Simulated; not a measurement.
**Run report: Sn₂HO₂, single-point calculation (part 1 of 2)**

Sn₂HO₂ (slab, 5 atoms in the cell), computed with DFT PBE+D3(BJ), scalar-relativistic, plane waves, PAW, PAW set soft_1, spin-polarised.

The structure derives from a Materials Project entry. Figures and captions count atoms from 1; the log counts them from 0 in places.

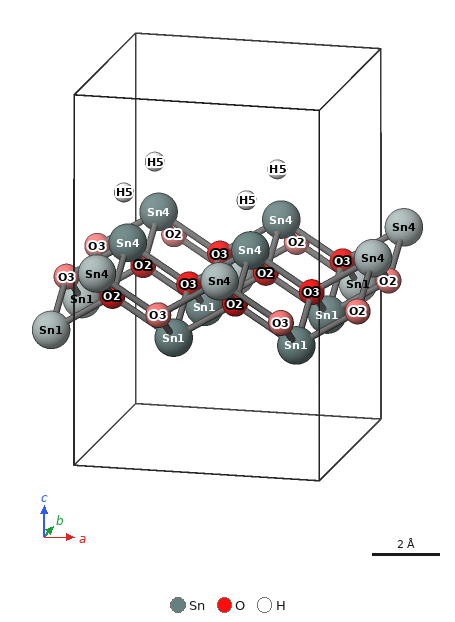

*The input geometry (ball-and-stick view of the 2 × 2 repeat of the cell, with the vacuum cut short, seen slightly off an axis; neighbours outside the cell are drawn fainter; atoms are numbered from 1 in the order of the input).*

**Input file**
```yaml
crystal:
  lattice:
    - [3.8201629938, 0.0, 0.0]
    - [0.0, 3.8201629938, 0.0]
    - [0.0, 0.0, 19.4630415395]
  atoms:
    - { symbol: Sn, position: [0.75, 0.25, 0.205517724] }
    - { symbol: O, position: [0.25, 0.25, 0.2662235889] }
    - { symbol: O, position: [0.75, 0.75, 0.2662235889] }
    - { symbol: Sn, position: [0.25, 0.75, 0.3269294538] }
    - { symbol: H, position: [0.375, 1.125, 0.439964202], spin: 1.0 }
basis:
  ecutwfc: 420
kpoints:
  mp_grid: { grid: [7, 7, 1] }
hamiltonian:
  xc: pbe
  pseudopotentials: { kind: paw, paw: { folder: soft_1 } }
  dispersion: d3bj
scf:
  occupations: { method: gaussian, width: 0.05 }
output:
  forces: true
  eigenvalues: true
  populations: true
  write_density: true
  write_potential: true
  elf: true
  volumetric_format: npy
magnetization:
  spin_polarized: true
efield:
  axis: 3
  dipole_correction: true
  ramp_width: 0.04
```

Run as:
```bash
dft run input.yaml --threads 1 --pin off --max-ram 3072MiB --backend cpu --events-out ev --progress --plain --runs-dir out
```

**Log**
```
Engine: dft, aarch64-unknown-linux-gnu
Pseudopotentials: kind: paw
Pseudopotential: Sn, paw, valence charge 14, recommended cutoff 420 eV (normal), [file]
Pseudopotential: O, paw, valence charge 6, recommended cutoff 420 eV (normal), [file]
Pseudopotential: H, paw, valence charge 1, recommended cutoff 420 eV (normal), [file]
Functional definition: PBE
  parameter kappa = 0.804
  parameter beta = 0.06672455060314922
  exchange = pbe_x(kappa = kappa, mu = beta*pi^2/3)
  correlation = pbe_c(beta = beta)
Crystal: 5 atoms, lattice volume = 284.037 Å³
Basis set: ecut = 420 eV, 5561 PW (Γ), exchange–correlation on 54×54×270 points (8 copies of the dense FFT grid, shifted against one another)
Bands: 26, of which v1, the nominal top of the filled ones, is band 21 counted from 1 (20 counted from 0)
Symmetry: 1 space group operations
k-points: 25 of 49 (time reversal used)
Non-local potential: Sn, projectors of the file, l = 0: 2, l = 1: 2, l = 2: 2, l = 3: 1
Non-local potential: O, projectors of the file, l = 0: 2, l = 1: 2, l = 2: 1
Non-local potential: H, projectors of the file, l = 0: 2, l = 1: 1
PAW form: soft (Blöchl's): semilocal exchange-correlation on the pseudo side does not see the compensation charge
PAW one-centre angular grid: Sn, 590 points (default); XC on 64 Gauss nodes
PAW one-centre angular grid: O, 110 points (default); XC on 64 Gauss nodes
PAW one-centre angular grid: H, 110 points (default); XC on 64 Gauss nodes
Starting moments: Σ|m| = 1 μB on 1 of 5 sites
Initial wavefunctions: pseudopotential atomic-orbital guess
Functional: x = pbe(κ = 0.804, μ = 0.2195149727645171), c = pbe(β = 0.06672455060314922)
SCF iter   1: F=—  HF=-13201.752706 eV  |F-HF|=—  |Δ(HF+E_count)|=         —  Δρ=3.56e-2 (↑3.56e-2 ↓3.44e-2)  dr2=1.65e1  dr2_m=5.77e-3  M=1.000 μB ∫|m|=1.014 μB  β_m=0.30  ethr=3.10e-3  p=0.000 e·Å  D=1.49e-6 V/Å  ΔV_dip=-0.00 eV  dr2_dipole=3.07e-7  V_vac-E_F(+/−)=5.79/5.79 eV  ⟨swp⟩=7.4  Hψ=6474  notcnv=0
efield: sawtooth ramp at fractional position 0.8027 (placed from the atoms, in the widest stretch of the axis that holds none; the zero of the levels goes with the place), width 0.0400; the density the first Hamiltonian is built on has a dipole p = 0.000 e·Å; the dipole correction subtracts the counter field D = 1.49e-6 V/Å, which shifts the + side's vacuum level by -0.00 eV against the − side's; the planar-averaged density in the ramp window peaks in size at 3.3e-6 e/Å³
preconditioner: auto → Resta (q_TF=auto, 1.976 Å⁻¹)  ε∞=1.6  [insulator: Δε(μ)=1.836 eV  Ē_g=18.195 eV  σ=0.050 eV  W_gap=1.00  n_scr=40 (ndim 8)  ℏωp=14.1 eV  f_vac=0.625  D(μ)=0.00/eV (n_scr^D=0)  ε∞_Penn≈1.6  vacuum switching on, ρ_ref=2.4e-2 e/Å³]
spin=Collinear: Resta preconditioning applied to the charge; magnetization (m = ρ↑ − ρ↓) channel mixes plain (no charge-response kernel on spin).
SCF iter   2: F=—  HF=-13197.896904 eV  |F-HF|=—  |Δ(HF+E_count)|=    3.86e0  Δρ=9.64e-3 (↑9.06e-3 ↓9.64e-3)  dr2=7.78e-1  dr2_m=8.35e-3  M=1.000 μB ∫|m|=1.022 μB  β_m=0.30  ethr=3.10e-3  p=-0.002 e·Å  D=-1.50e-3 V/Å  ΔV_dip=0.03 eV  dr2_dipole=1.47e-2  V_vac-E_F(+/−)=4.58/4.55 eV  ⟨swp⟩=4.4  Hψ=3329  notcnv=0  defer=63  κ⁻¹=1.0e0(r=1)
SCF iter   3: F=—  HF=-13197.802941 eV  |F-HF|=—  |Δ(HF+E_count)|=   9.40e-2  Δρ=6.73e-3 (↑6.14e-3 ↓6.73e-3)  dr2=3.15e-1  dr2_m=4.29e-3  M=1.000 μB ∫|m|=1.025 μB  β_m=0.30  ethr=1.90e-3  p=-0.048 e·Å  D=-3.06e-2 V/Å  ΔV_dip=0.59 eV  dr2_dipole=3.91e-4  V_vac-E_F(+/−)=4.90/4.31 eV  ⟨swp⟩=2.0  Hψ=1890  notcnv=0  defer=63  κ⁻¹=9.1e-3(r=2)
SCF iter   4: F=—  HF=-13197.768994 eV  |F-HF|=—  |Δ(HF+E_count)|=   3.39e-2  Δρ=2.82e-3 (↑2.29e-3 ↓2.82e-3)  dr2=3.53e-2  dr2_m=2.80e-3  M=1.000 μB ∫|m|=1.027 μB  β_m=0.30  ethr=7.69e-4  p=-0.067 e·Å  D=-4.26e-2 V/Å  ΔV_dip=0.83 eV  dr2_dipole=5.75e-5  V_vac-E_F(+/−)=5.05/4.22 eV  ⟨swp⟩=3.5  Hψ=2464  notcnv=0  defer=63  κ⁻¹=1.1e-3(r=3)
SCF iter   5: F=—  HF=-13197.773466 eV  |F-HF|=—  |Δ(HF+E_count)|=   4.47e-3  Δρ=1.46e-3 (↑1.09e-3 ↓1.46e-3)  dr2=5.80e-3  dr2_m=2.05e-3  M=1.000 μB ∫|m|=1.030 μB  β_m=0.30  ethr=8.62e-5  p=-0.065 e·Å  D=-4.12e-2 V/Å  ΔV_dip=0.80 eV  dr2_dipole=7.64e-5  V_vac-E_F(+/−)=5.01/4.20 eV  ⟨swp⟩=2.0  Hψ=1622  notcnv=0  defer=63  κ⁻¹=2.9e-4(r=4)
SCF iter   6: F=—  HF=-13197.777328 eV  |F-HF|=—  |Δ(HF+E_count)|=   3.86e-3  Δρ=8.40e-4 (↑8.40e-4 ↓6.99e-4)  dr2=5.84e-4  dr2_m=1.33e-3  M=1.000 μB ∫|m|=1.032 μB  β_m=0.30  ethr=1.41e-5  p=-0.071 e·Å  D=-4.51e-2 V/Å  ΔV_dip=0.88 eV  dr2_dipole=7.94e-6  V_vac-E_F(+/−)=5.03/4.16 eV  ⟨swp⟩=2.0  Hψ=1691  notcnv=0  defer=63  κ⁻¹=1.1e-5(r=5)
SCF iter   7: F=—  HF=-13197.779011 eV  |F-HF|=—  |Δ(HF+E_count)|=   1.68e-3  Δρ=6.42e-4 (↑5.38e-4 ↓6.42e-4)  dr2=5.26e-4  dr2_m=8.84e-4  M=1.000 μB ∫|m|=1.035 μB  β_m=0.30  ethr=1.42e-6  p=-0.069 e·Å  D=-4.38e-2 V/Å  ΔV_dip=0.85 eV  dr2_dipole=7.85e-5  V_vac-E_F(+/−)=5.04/4.19 eV  ⟨swp⟩=2.0  Hψ=2286  notcnv=0  defer=63  κ⁻¹=5.0e-6(r=6)
SCF iter   8: F=—  HF=-13197.779899 eV  |F-HF|=—  |Δ(HF+E_count)|=   8.88e-4  Δρ=4.78e-4 (↑4.35e-4 ↓4.78e-4)  dr2=9.32e-5  dr2_m=5.37e-4  M=1.000 μB ∫|m|=1.036 μB  β_m=1.20  ethr=1.28e-6  p=-0.072 e·Å  D=-4.57e-2 V/Å  ΔV_dip=0.89 eV  dr2_dipole=1.79e-5  V_vac-E_F(+/−)=5.07/4.18 eV  ⟨swp⟩=2.1  Hψ=1506  notcnv=0  defer=63
Mixer restart at iter 8: flushing history
spin-set hold released at iteration 8 (site moments contracting): the magnetisation degrees of freedom join the quasi-Newton model from the next iteration; the mixer history was flushed
SCF iter   9: F=—  HF=-13197.781266 eV  |F-HF|=—  |Δ(HF+E_count)|=   1.37e-3  Δρ=2.01e-4 (↑7.01e-5 ↓2.01e-4)  dr2=6.40e-4  dr2_m=2.67e-5  M=1.000 μB ∫|m|=1.042 μB  β_m=0.37  ethr=2.27e-7  p=-0.073 e·Å  D=-4.68e-2 V/Å  ΔV_dip=0.91 eV  dr2_dipole=1.21e-4  V_vac-E_F(+/−)=5.11/4.20 eV  ⟨swp⟩=3.0  Hψ=2617  notcnv=0  defer=63
density mixer auto → msr1: gapped (density of states about μ 0.14 of a free-electron gas's, 40 screened modes)
SCF iter  10: F=—  HF=-13197.781220 eV  |F-HF|=—  |Δ(HF+E_count)|=   4.64e-5  Δρ=1.32e-4 (↑1.32e-4 ↓9.43e-5)  dr2=1.08e-4  dr2_m=1.89e-5  M=1.000 μB ∫|m|=1.042 μB  β_m=0.41  ethr=2.27e-7  p=-0.078 e·Å  D=-4.98e-2 V/Å  ΔV_dip=0.97 eV  dr2_dipole=2.91e-6  V_vac-E_F(+/−)=5.14/4.17 eV  ⟨swp⟩=2.5  Hψ=1907  notcnv=0  defer=63
SCF iter  11: F=—  HF=-13197.781271 eV  |F-HF|=—  |Δ(HF+E_count)|=   5.14e-5  Δρ=7.61e-5 (↑6.89e-5 ↓7.61e-5)  dr2=2.89e-5  dr2_m=9.43e-6  M=1.000 μB ∫|m|=1.042 μB  β_m=0.50  ethr=2.27e-7  p=-0.078 e·Å  D=-4.97e-2 V/Å  ΔV_dip=0.97 eV  dr2_dipole=3.21e-6  V_vac-E_F(+/−)=5.14/4.18 eV  ⟨swp⟩=2.3  Hψ=1885  notcnv=0  defer=63
SCF iter  12: F=—  HF=-13197.781302 eV  |F-HF|=—  |Δ(HF+E_count)|=   3.07e-5  Δρ=4.83e-5 (↑4.83e-5 ↓3.96e-5)  dr2=1.14e-5  dr2_m=3.62e-6  M=1.000 μB ∫|m|=1.043 μB  β_m=0.59  ethr=7.06e-8  p=-0.078 e·Å  D=-5.00e-2 V/Å  ΔV_dip=0.97 eV  dr2_dipole=1.36e-6  V_vac-E_F(+/−)=5.15/4.18 eV  ⟨swp⟩=2.1  Hψ=1576  notcnv=0  defer=63
SCF iter  13: F=—  HF=-13197.781316 eV  |F-HF|=—  |Δ(HF+E_count)|=   1.38e-5  Δρ=2.17e-5 (↑1.34e-5 ↓2.17e-5)  dr2=3.44e-6  dr2_m=3.80e-7  M=1.000 μB ∫|m|=1.043 μB  β_m=0.50  ethr=2.78e-8  p=-0.079 e·Å  D=-5.06e-2 V/Å  ΔV_dip=0.99 eV  dr2_dipole=7.73e-8  V_vac-E_F(+/−)=5.16/4.17 eV  ⟨swp⟩=2.0  Hψ=1664  notcnv=0  defer=63
iter 14 did not close the SCF: its close was put off for a magnetic moment that had not settled (scf_convergence_deferred on its scf_iter line)
SCF iter  14: F=-13197.781317 eV  HF=-13197.781317 eV  |F-HF|=9.95e-8  |Δ(HF+E_count)|=   1.01e-6  Δρ=4.85e-6 (↑4.85e-6 ↓4.33e-6)  dr2=3.70e-8  dr2_m=4.38e-8  M=1.000 μB ∫|m|=1.043 μB  β_m=0.56  ethr=2.44e-10  p=-0.080 e·Å  D=-5.07e-2 V/Å  ΔV_dip=0.99 eV  dr2_dipole=3.12e-11  V_vac-E_F(+/−)=5.16/4.17 eV  ⟨swp⟩=19.0  Hψ=12294  notcnv=0
iter 15 did not close the SCF: its close was put off for a magnetic moment that had not settled (scf_convergence_deferred on its scf_iter line)
SCF iter  15: F=-13197.781317 eV  HF=-13197.781317 eV  |F-HF|=1.40e-8  |Δ(HF+E_count)|=   1.11e-7  Δρ=1.88e-6 (↑1.80e-6 ↓1.88e-6)  dr2=2.71e-9  dr2_m=7.98e-9  M=1.000 μB ∫|m|=1.043 μB  β_m=0.76  ethr=9.03e-11  p=-0.080 e·Å  D=-5.07e-2 V/Å  ΔV_dip=0.99 eV  dr2_dipole=1.12e-10  V_vac-E_F(+/−)=5.16/4.17 eV  ⟨swp⟩=7.7  Hψ=8765  notcnv=0
SCF iter  16: F=-13197.781317 eV  HF=-13197.781317 eV  |F-HF|=1.29e-8  |Δ(HF+E_count)|=   2.16e-8  Δρ=1.26e-6 (↑1.21e-6 ↓1.26e-6)  dr2=1.48e-8  dr2_m=3.34e-10  M=1.000 μB ∫|m|=1.043 μB  ethr=6.62e-12  p=-0.080 e·Å  D=-5.07e-2 V/Å  ΔV_dip=0.99 eV  dr2_dipole=1.34e-11  V_vac-E_F(+/−)=5.16/4.17 eV  ⟨swp⟩=7.2  Hψ=8762  notcnv=0
SCF 1 converged in 16 iterations: F = -13197.781317 eV  dr2 = 1.48e-8
  greatest PAW one-centre occupation: 0.994 electrons in one spin orbital (limit 2), on the Sn atom at site 3 (counted from 0), in its partial waves of l = 2
```

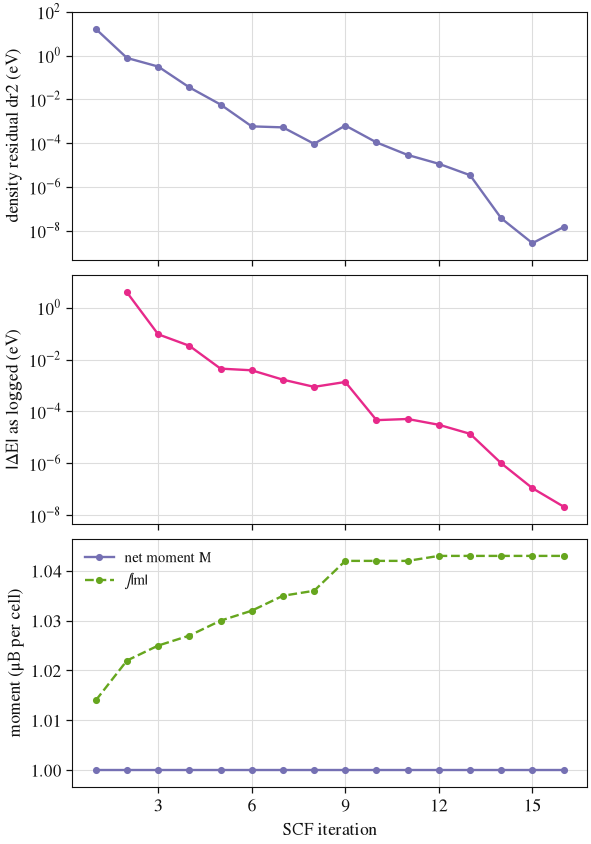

*Convergence of the self-consistent field: density residual dr2, size of the energy change and magnetic moment against the SCF iteration.*

The residual falls unevenly and jumps up by a factor of two or more 2 times on the way down. The net moment stays at 1.0 μB per cell.

Cost: the PBE+D3(BJ) single point behind this (5 atoms in its input) took 73 s of wall time on one thread of Arm Neoverse V1, with a peak memory of 0.58 GiB. The host was shared, and the program was a development build.
